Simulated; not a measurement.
# Relaxation around an S vacancy in SbIrS

An S vacancy in SbIrS, a crystal with space group Pca2₁: charge state −1, in a supercell of 23 atoms whose total spin moment was set to 1 μB. The atoms were relaxed with PBEsol.

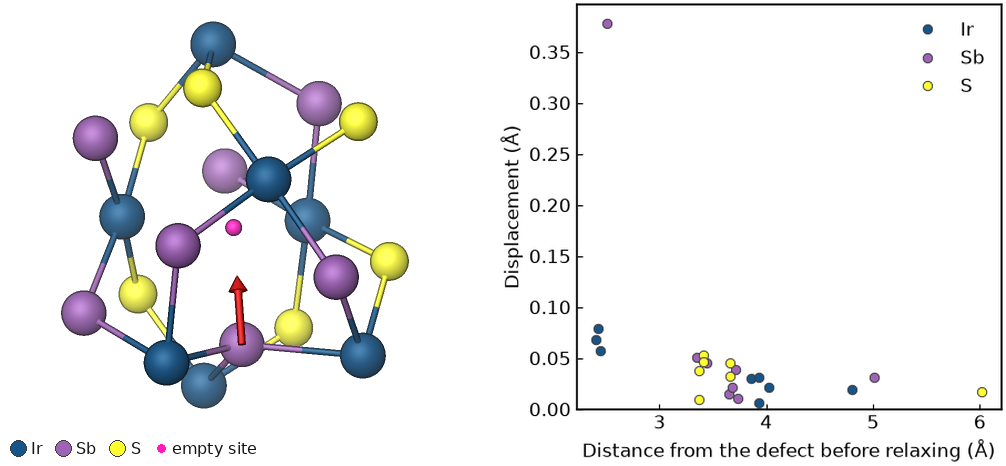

Left: the surroundings of the defect before relaxing, with arrows 4 times as long as the displacements. Right: how far each atom moves.

The nearest neighbours of the empty site are three Ir and one Sb. Some of them move toward it and others away: Ir from 2.40–2.44 Å to 2.44–2.50 Å; Sb from 2.51 Å to 2.13 Å. The largest displacement is 0.38 Å; beyond 4.3 Å, half the shortest distance between a defect and its periodic image, no atom moves by more than 0.04 Å.

The run (relaxation of atoms, PBEsol, spin-polarised, Sb8Ir8S7, 23 atoms, charge -1, k-mesh 1×1×1, cutoff 420 eV) took 33 s on 4 threads of Arm Neoverse V2, shared host.
